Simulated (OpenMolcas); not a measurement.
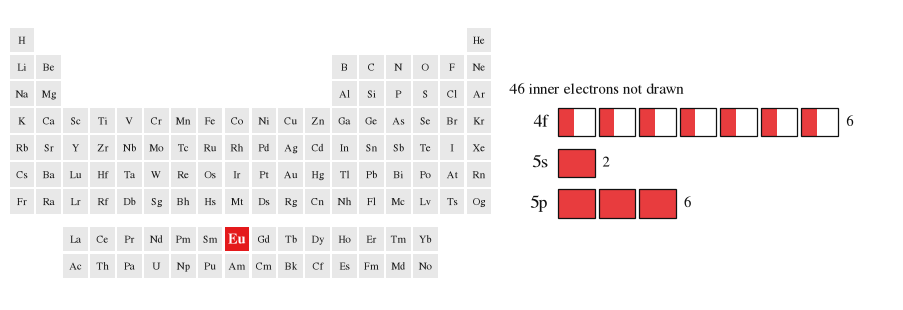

Left, the place of europium in the periodic table; right, the outer shells of the leading configuration of the lowest level: a box for each of the 2l + 1 orbitals, shaded by the share of the shell that is filled, with the electron count at the right.

# Eu³⁺: multiconfigurational calculation (part 1 of 2)

- system: Eu³⁺, among 8 point charges of −2 e at 2.4 Å, cube (Oh), whose field is part of the energies.
- method: state-averaged CASSCF, active space 6 electrons in the shell 4f, basis ANO-RCC-VDZP, DKH2 scalar Hamiltonian, spin-orbit coupling by RASSI with atomic mean-field integrals (OpenMolcas)

### The program's output (extracts)
```
--- SEWARD ---
Basis set label: EU.ANO-RCC...7S6P4D2F1G.

      Electronic valence basis set:
      ------------------
      Associated Effective Charge  63.000000 au
      Associated Actual Charge     63.000000 au
      Nuclear Model: Point charge

      Shell  nPrim  nBasis  Cartesian Spherical Contaminant
         s      25       7        X
         p      22       6        X
         d      15       4                 X
         f      11       2                 X
         g       4       1                 X
                  Relativistic Douglas-Kroll-Hess integrals:
                    - DKH order of Hamiltonian: 2
                    - DKH order of Properties : 0
                  Atomic mean-field integrals
--- RASSCF ---
Wave function specifications:
      -----------------------------

      Number of closed shell electrons          54
      Number of electrons in active shells       6
      Max number of holes in RAS1 space          0
      Max nr of electrons in RAS3 space          0
      Number of inactive orbitals               27
      Number of active orbitals                  7
      Number of secondary orbitals              34
      Spin quantum number                      3.0
      State symmetry                             1
Orbital specifications:
      -----------------------

      Symmetry species                           1   2
                                                ag  au
      Frozen orbitals                            0   0
      Inactive orbitals                         15  12
      Active orbitals                            0   7
      RAS1 orbitals                              0   0
      RAS2 orbitals                              0   7
      RAS3 orbitals                              0   0
      Secondary orbitals                        21  13
      Deleted orbitals                           0   0
      Number of basis functions                 36  32
      Number of CSFs                             7
      Number of root(s) required                 7
      Iter CI   SX   CI       RASSCF       Energy    max ROT     max BLB   max BLB  Level Ln srch  Step   QN
          iter iter root      energy       change     param      element    value   shift minimum  type update
 Nr of preliminary CI iterations:   1
      Total energies have been shifted. Add               -10000.00 au
        1   1    9    0  -843.95317483    0.00E+00   9.57E-02   10  23 2 -3.04E-01*  0.00   0.00    SX    NO
        2   1    9    0  -844.06102201   -1.08E-01* -6.97E-02   14  27 1 -1.51E-01*  0.39   0.00    SX    NO
        3   1    9    0  -844.09713910   -3.61E-02* -4.33E-02    9  25 2  9.74E-02*  0.11   0.00    SX    NO
        4   1    9    0  -844.10514323   -8.00E-03* -3.22E-02   10  23 2  6.24E-02*  0.29   0.00    SX    NO
        5   1    9    0  -844.11066954   -5.53E-03* -1.20E-02    9  25 2  4.54E-02*  0.16   0.60    LS   YES
        6   1    8    0  -844.11527797   -4.61E-03*  2.15E-03    9  25 2  4.85E-03*  0.21   1.07    QN   YES
        7   1    7    0  -844.11530378   -2.58E-05*  1.24E-03   16  22 2 -4.24E-04*  0.21   0.94    QN   YES
        8   1    7    0  -844.11530480   -1.03E-06* -4.03E-04    8  24 2 -3.90E-04*  0.21   0.65    QN   YES
        9   1    6    0  -844.11530530   -4.94E-07* -1.33E-05   10  20 2  3.40E-05   0.21   1.02    QN   YES
       10   1    5    0  -844.11530530   -3.16E-09   4.28E-06   12  22 2  8.57E-06   0.21   1.32    QN   YES
      Convergence after 10 iterations
       11   1    5    0  -844.11530530   -2.16E-10   4.28E-06   12  16 2 -2.67E-07   0.21   1.32    QN   YES
      Natural orbitals and occupation numbers for root  1
      sym 2:   1.000000   0.000000   1.000000   1.000000   1.000000   1.000000   1.000000
      Natural orbitals and occupation numbers for root  2
      sym 2:   1.000000   1.000000   1.000000   1.000000   1.000000  -0.000000   1.000000
      Natural orbitals and occupation numbers for root  3
      sym 2:   1.000000   1.000000   0.000000   1.000000   1.000000   1.000000   1.000000
::    RASSCF root number  1 Total energy: -10844.11758894
::    RASSCF root number  2 Total energy: -10844.11533899
::    RASSCF root number  3 Total energy: -10844.11533899
::    RASSCF root number  4 Total energy: -10844.11533899
::    RASSCF root number  5 Total energy: -10844.11451040
::    RASSCF root number  6 Total energy: -10844.11451040
::    RASSCF root number  7 Total energy: -10844.11451040
--- RASSCF ---
Wave function specifications:
      -----------------------------

      Number of closed shell electrons          54
      Number of electrons in active shells       6
      Max number of holes in RAS1 space          0
      Max nr of electrons in RAS3 space          0
      Number of inactive orbitals               27
      Number of active orbitals                  7
      Number of secondary orbitals              34
      Spin quantum number                      2.0
      State symmetry                             1
Orbital specifications:
      -----------------------

      Symmetry species                           1   2
                                                ag  au
      Frozen orbitals                            0   0
      Inactive orbitals                         15  12
      Active orbitals                            0   7
      RAS1 orbitals                              0   0
      RAS2 orbitals                              0   7
      RAS3 orbitals                              0   0
      Secondary orbitals                        21  13
      Deleted orbitals                           0   0
      Number of basis functions                 36  32
      Number of CSFs                           140
      Number of root(s) required               140
      Iter CI   SX   CI       RASSCF       Energy    max ROT     max BLB   max BLB  Level Ln srch  Step   QN
          iter iter root      energy       change     param      element    value   shift minimum  type update
 Nr of preliminary CI iterations:   1
        1   1    0    0-10843.89168990    0.00E+00   0.00E+00   16  29 2 -1.74E-02*  0.00   0.00    SX    NO
      Natural orbitals and occupation numbers for root  1
      sym 2:   0.925269   0.789223   0.883072   0.786029   0.786250   0.916193   0.913964
      Natural orbitals and occupation numbers for root  2
      sym 2:   0.834022   0.789223   0.819097   0.952532   0.952437   0.831487   0.821201
      Natural orbitals and occupation numbers for root  3
      sym 2:   0.788795   0.868369   0.821364   0.916569   0.907337   0.928571   0.768995
::    RASSCF root number  1 Total energy: -10844.00482459
::    RASSCF root number  2 Total energy: -10844.00482459
::    RASSCF root number  3 Total energy: -10844.00442061
::    RASSCF root number  4 Total energy: -10844.00442061
::    RASSCF root number  5 Total energy: -10844.00442061
::    RASSCF root number  6 Total energy: -10843.98999643
::    RASSCF root number  7 Total energy: -10843.98998706
::    RASSCF root number  8 Total energy: -10843.98998706
::    RASSCF root number  9 Total energy: -10843.98998706
::    RASSCF root number 10 Total energy: -10843.98998232
::    RASSCF root number 11 Total energy: -10843.98998232
::    RASSCF root number 12 Total energy: -10843.98831263
::    RASSCF root number 13 Total energy: -10843.98831263
::    RASSCF root number 14 Total energy: -10843.98831263
::    RASSCF root number 15 Total energy: -10843.98810903
::    RASSCF root number 16 Total energy: -10843.98810903
::    RASSCF root number 17 Total energy: -10843.98810903
::    RASSCF root number 18 Total energy: -10843.98759957
::    RASSCF root number 19 Total energy: -10843.98759957
::    RASSCF root number 20 Total energy: -10843.98750050
::    RASSCF root number 21 Total energy: -10843.98750050
::    RASSCF root number 22 Total energy: -10843.98750050
::    RASSCF root number 23 Total energy: -10843.98339268
::    RASSCF root number 24 Total energy: -10843.98339268
::    RASSCF root number 25 Total energy: -10843.98339268
::    RASSCF root number 26 Total energy: -10843.98280967
::    RASSCF root number 27 Total energy: -10843.98280967
::    RASSCF root number 28 Total energy: -10843.98246095
::    RASSCF root number 29 Total energy: -10843.98246095
::    RASSCF root number 30 Total energy: -10843.98246095
--- RASSCF ---
Wave function specifications:
      -----------------------------

      Number of closed shell electrons          54
      Number of electrons in active shells       6
      Max number of holes in RAS1 space          0
      Max nr of electrons in RAS3 space          0
      Number of inactive orbitals               27
      Number of active orbitals                  7
      Number of secondary orbitals              34
      Spin quantum number                      1.0
      State symmetry                             1
Orbital specifications:
      -----------------------

      Symmetry species                           1   2
                                                ag  au
      Frozen orbitals                            0   0
      Inactive orbitals                         15  12
      Active orbitals                            0   7
      RAS1 orbitals                              0   0
      RAS2 orbitals                              0   7
      RAS3 orbitals                              0   0
      Secondary orbitals                        21  13
      Deleted orbitals                           0   0
      Number of basis functions                 36  32
      Number of CSFs                           588
      Number of root(s) required               162
      Iter CI   SX   CI       RASSCF       Energy    max ROT     max BLB   max BLB  Level Ln srch  Step   QN
          iter iter root      energy       change     param      element    value   shift minimum  type update
 Nr of preliminary CI iterations:   1
        1   1    0    0-10843.88413912    0.00E+00   0.00E+00   16  29 2 -1.88E-02*  0.00   0.00    SX    NO
      Natural orbitals and occupation numbers for root  1
      sym 2:   0.849951   0.796291   0.885092   0.842845   0.885303   0.886898   0.853620
      Natural orbitals and occupation numbers for root  2
      sym 2:   0.842881   0.796284   0.886914   0.849902   0.885280   0.885086   0.853655
      Natural orbitals and occupation numbers for root  3
      sym 2:   0.852126   0.796803   0.885678   0.852623   0.886592   0.885816   0.840361
::    RASSCF root number  1 Total energy: -10843.91105021
::    RASSCF root number  2 Total energy: -10843.91105021
::    RASSCF root number  3 Total energy: -10843.91105021
::    RASSCF root number  4 Total energy: -10843.90614356
::    RASSCF root number  5 Total energy: -10843.90614356
::    RASSCF root number  6 Total energy: -10843.90614356
::    RASSCF root number  7 Total energy: -10843.90603937
::    RASSCF root number  8 Total energy: -10843.90603937
::    RASSCF root number  9 Total energy: -10843.90602514
::    RASSCF root number 10 Total energy: -10843.90602514
::    RASSCF root number 11 Total energy: -10843.90602514
::    RASSCF root number 12 Total energy: -10843.90601122
::    RASSCF root number 13 Total energy: -10843.90589490
::    RASSCF root number 14 Total energy: -10843.90589490
::    RASSCF root number 15 Total energy: -10843.90589490
::    RASSCF root number 16 Total energy: -10843.90544756
::    RASSCF root number 17 Total energy: -10843.90544756
::    RASSCF root number 18 Total energy: -10843.90544756
::    RASSCF root number 19 Total energy: -10843.90543610
::    RASSCF root number 20 Total energy: -10843.90543610
::    RASSCF root number 21 Total energy: -10843.90510749
::    RASSCF root number 22 Total energy: -10843.90510749
::    RASSCF root number 23 Total energy: -10843.90510749
::    RASSCF root number 24 Total energy: -10843.90510473
::    RASSCF root number 25 Total energy: -10843.90510473
::    RASSCF root number 26 Total energy: -10843.90510473
::    RASSCF root number 27 Total energy: -10843.90180682
::    RASSCF root number 28 Total energy: -10843.90180682
::    RASSCF root number 29 Total energy: -10843.90180682
::    RASSCF root number 30 Total energy: -10843.90174174
```

(Continued in part 2.) Outcome of the run: converged.

The OpenMolcas run behind this needed 62 s on one thread of Arm Neoverse V1. Launch command: `OMP_NUM_THREADS=1 MOLCAS_MEM=2252 MOLCAS_PROJECT=a pymolcas a.inp > a.log`. The host was shared with other jobs.
